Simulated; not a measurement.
# Single-point calculation of P

P (P4/mmm, 8 atoms in the cell), computed with DFT, PBE, plane waves, PAW, no spin polarisation.

The structure derives from a Materials Project entry.

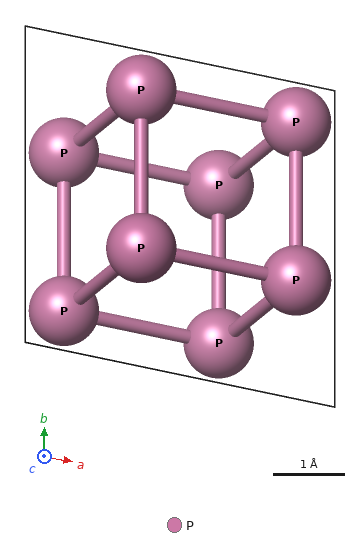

The input geometry (ball-and-stick view of the cell of the calculation, along the c axis).

Key numbers:

- outcome: converged
- space group (tolerance 0.01 Å): P4/mmm (123)
- electrons treated: 40
- free energy: −6044.6723 eV
- Fermi energy: 10.938 eV
- gap on the k-point mesh: none (metallic)
- pressure: 0.05 GPa
- largest force (length of the vector): under 0.001 eV/Å
- hardware: 1 thread of Intel Xeon (Granite Rapids), 32 GiB of memory available, shared host
- wall time: 93 s
- peak memory: 2.3 GiB

Notes:

Settings chosen away from the usual ones: basis.ecutwfc set to 550 eV (from 420); accuracy set to low. These settings are looser than, or depart from, a standard set-up, so the numbers are not reference values for this system. Warnings of the run: near-symmetries of the structure were not used. The input asks for low accuracy.

Input:
```yaml
crystal:
  lattice:
    - [-4.9172142402, 0.0, -0.010338804]
    - [0.0, -4.9172929977, 0.0]
    - [2.4483538237, 2.4586464989, 4.8498575222]
  atoms:
    - { symbol: P, position: [0.1250096563, 0.6250094319, 0.2500188639] }
    - { symbol: P, position: [0.1250096563, 0.1250094319, 0.2500188639] }
    - { symbol: P, position: [0.6250096563, 0.6250094319, 0.2500188639] }
    - { symbol: P, position: [0.6250096563, 0.1250094319, 0.2500188639] }
    - { symbol: P, position: [0.8749903437, 0.8749905681, 0.7499811361] }
    - { symbol: P, position: [0.8749903437, 0.3749905681, 0.7499811361] }
    - { symbol: P, position: [0.3749903437, 0.8749905681, 0.7499811361] }
    - { symbol: P, position: [0.3749903437, 0.3749905681, 0.7499811361] }
basis:
  ecutwfc: "550 eV"
kpoints:
  mp_grid: { grid: [14, 14, 14] }
hamiltonian:
  xc: pbe
scf:
  occupations: { method: gaussian, width: 0.15 }
output:
  forces: true
  eigenvalues: true
  stress: true
accuracy: low
```

Launched with:
```bash
dft run input.yaml --threads 1 --pin off --max-ram 2560MiB --backend cpu --events-out ev --progress --plain --runs-dir out
```

Output:
```
Warning: 48 symmetry operations that the atoms keep within the bar at which the run's group was sought (crystal.symmetry.tolerance 1.0e-5, or twice it) were not taken beside the 16 unitary ones that the detection took (of a slab, those that keep its plane). If the more symmetric cell is meant, write the vectors of crystal.lattice to more decimals, or, with the positions in fractional coordinates, give it by lengths and angles (which lays the cell in the standard orientation, to which the deck's other Cartesian keys then refer), with the lengths that are meant to be equal typed equal, the angles likewise, and each angle that the symmetry fixes typed at its exact value (of a frozen-density pass: in the run whose state it reads). The detection then takes those 48 too, where the atoms keep them as a group. The lattice (crystal.lattice as typed, or as saved on a frozen-density pass laid at its state's geometry) misses each of them by more than the tolerance, the farthest off changing a squared length by the fraction 3.4e-5. The run does not impose them: its cell is that one, or, where this deck is also told that its lattice was moved onto its group, that cell laid onto the operations that were taken. If the cell is strained on purpose, what lies past the tolerance is rightly left out.
Engine: dft, x86_64-unknown-linux-gnu
Pseudopotentials: kind: paw
Pseudopotential: P, paw, valence charge 5, recommended cutoff 420 eV (normal), P.paw
Functional definition: PBE
  parameter kappa = 0.804
  parameter beta = 0.06672455060314922
  exchange = pbe_x(kappa = kappa, mu = beta*pi^2/3)
  correlation = pbe_c(beta = beta)
Crystal: 8 atoms, lattice volume = 117.142 Å³
Basis set: ecut = 550 eV, 3451 PW (Γ), exchange–correlation on 80×80×96 points (8 copies of the dense FFT grid, shifted against one another)
Bands: 28, of which v1, the nominal top of the filled ones, is band 20 counted from 1 (19 counted from 0)
Symmetry: 16 space group operations
Space group: P2/m (ITA 10), of the structure as read, at distance tolerance 2.4e-5 Å
k-points: 744 of 2744
Non-local potential: P, projectors of the file, l = 0: 2, l = 1: 2, l = 2: 2
PAW form: soft (Blöchl's): semilocal exchange-correlation on the pseudo side does not see the compensation charge
PAW one-centre angular grid: P, 110 points (default); XC on 64 Gauss nodes
Initial density: superposition of atomic densities (neutral atoms: chi_scale 0, normalization atom), corrected by the library's trained network
Initial wavefunctions: pseudopotential atomic-orbital guess
Functional: x = pbe(κ = 0.804, μ = 0.2195149727645171), c = pbe(β = 0.06672455060314922)
SCF iter   1: F=—  HF=-6044.671930 eV  |F-HF|=—  |Δ(HF+E_count)|=         —  Δρ=2.06e-3  dr2=3.35e-3  ethr=1.77e-3  ⟨swp⟩=8.8  Hψ=123349  notcnv=0
preconditioner: auto → Kerker (q_TF=auto, 2.281 Å⁻¹)  [metal: Δε(μ)=0.012 eV  Ē_g=9.365 eV  σ=0.150 eV  W_gap=0.04  n_scr=22 (ndim 8)  ℏωp=21.7 eV  f_vac=0.000  D(μ)=2.20/eV (n_scr^D=14)]
SCF iter   2: F=—  HF=-6044.672160 eV  |F-HF|=—  |Δ(HF+E_count)|=   2.29e-4  Δρ=1.27e-3  dr2=1.33e-3  ethr=8.37e-6  ⟨swp⟩=2.1  Hψ=37904  notcnv=0  defer=54
SCF iter   3: F=—  HF=-6044.672237 eV  |F-HF|=—  |Δ(HF+E_count)|=   7.73e-5  Δρ=1.41e-4  dr2=2.34e-5  ethr=3.34e-6  ⟨swp⟩=1.7  Hψ=28415  notcnv=0  defer=54
SCF iter   4: F=—  HF=-6044.672267 eV  |F-HF|=—  |Δ(HF+E_count)|=   2.96e-5  Δρ=4.50e-5  dr2=1.36e-6  ethr=5.84e-8  ⟨swp⟩=2.2  Hψ=33670  notcnv=0  defer=54
iter 5 did not close the SCF: its close was put off for the readings that it lacked (scf_convergence_deferred on its scf_iter line)
SCF iter   5: F=-6044.672270 eV  HF=-6044.672270 eV  |F-HF|=4.70e-8  |Δ(HF+E_count)|=   2.76e-6  Δρ=5.09e-6  dr2=1.53e-8  ethr=3.41e-9  ⟨swp⟩=2.0  Hψ=33899  notcnv=0  defer=54
SCF iter   6: F=-6044.672270 eV  HF=-6044.672270 eV  |F-HF|=5.65e-10  |Δ(HF+E_count)|=   5.23e-8  Δρ=6.74e-7  dr2=3.22e-10  ethr=3.82e-11  ⟨swp⟩=6.9  Hψ=86640  notcnv=0
SCF 1 converged in 6 iterations: F = -6044.672270 eV  dr2 = 3.22e-10
  greatest PAW one-centre occupation: 0.802 electrons in one spin orbital (limit 2), on the P atom at site 7 (counted from 0), in its partial waves of l = 0
SCF converged after 6 iterations
Free energy (F): -6044.672270 eV
Harris-Foulkes:  -6044.672270 eV  (|F-HF|=5.65e-10)
Internal energy: -6044.647486 eV  (E = F + TS)
E sigma→0 (E₀):  -6044.659878 eV
Entropy (-TS):   -0.024784 eV (-3.098 meV/atom)
Fermi energy:    10.937605 eV
--- Per-component energies (eV) ---
  E_band       = 168.695706
  E_kinetic    = 570.883805
  E_local      = -207.445882  (includes V_loc(G=0)·N_el)
  E_nonlocal   = 266.121348
  E_hartree    = 45.894242
  E_xc         = -496.663712
  E_vxc        = -493.281879  (∫ρ·V_xc dr)
  E_paw        = -4553.565147  (= ΣΔE_a)
  E_vpaw       = -59.370215  (= ΣTr[D̂ρ^β])
  E_aug_tail   = 0.000005  (compensation charges beyond the density's cutoff)
  E_ewald      = -1669.872144
  E_smearing   = -0.024784  (= −TS)
  E_closure    = 0.000000  (closes the sum)
  Σ components = -6044.672270   (vs F -6044.672270, Δ=0.00e0)
--- Forces (eV/Å), atoms counted from 1 ---
  atom   1  P      0.00000445    -0.00000000    -0.00033737
  atom   2  P      0.00000445    -0.00000000    -0.00033737
  atom   3  P      0.00000445    -0.00000000    -0.00033737
  atom   4  P      0.00000445    -0.00000000    -0.00033737
  atom   5  P     -0.00000445     0.00000000     0.00033737
  atom   6  P     -0.00000445     0.00000000     0.00033737
  atom   7  P     -0.00000445     0.00000000     0.00033737
  atom   8  P     -0.00000445     0.00000000     0.00033737
  max |Σ_I F_I| component: 8.47e-22 eV/Å
--- Stress (GPa, compression-positive) ---
       -1.125985      -0.000000      -0.006501
       -0.000000      -1.129828       0.000000
       -0.006501       0.000000       2.413763
  P = ⅓ Tr σ = 0.0527 GPa (0.527 kbar)
--- Band table (eV; the first three rows and the last of 744) ---
  k-point 0: bands = ["-5.5116", "-1.0255", "0.1319", "0.1322", "0.1336", "0.1338", "2.2948", "3.2123", "3.6051", "3.6051", "3.6062", "3.6062", "5.6379", "5.6381", "8.5521", "8.8588", "8.8591", "9.2124", "11.4790", "11.4792", "11.4809", "11.4811", "11.9357", "15.5278", "15.5280", "15.7150", "15.7156", "15.7384"]
  k-point 1: bands = ["-5.4819", "-1.1987", "-0.2480", "-0.2477", "0.5684", "0.5687", "2.5239", "3.2420", "3.2763", "3.2763", "3.9726", "3.9726", "5.6636", "5.6638", "8.0571", "8.7828", "8.7831", "9.7557", "10.3930", "10.3932", "11.9646", "12.6023", "12.6026", "15.5558", "15.6388", "15.6619", "15.6621", "15.7386"]
  k-point 2: bands = ["-5.3928", "-1.6172", "-0.5722", "-0.5719", "1.0563", "1.0565", "2.9908", "2.9908", "3.1096", "3.3313", "4.3674", "4.3674", "5.7404", "5.7407", "7.3810", "8.5726", "8.5729", "9.3483", "9.3485", "10.5764", "12.0510", "13.7527", "13.7529", "14.3150", "14.9393", "14.9393", "15.3687", "15.8092"]
  k-point 743: bands = ["-2.4997", "-2.4997", "-2.2943", "-2.2943", "0.0705", "0.0706", "0.6061", "0.6062", "6.2904", "6.2905", "7.1520", "7.1521", "8.6231", "8.6231", "8.7963", "8.7963", "9.8805", "9.8805", "9.9886", "9.9887", "10.6189", "10.6190", "10.9584", "10.9585", "12.9826", "12.9827", "13.4144", "13.4145"]
```
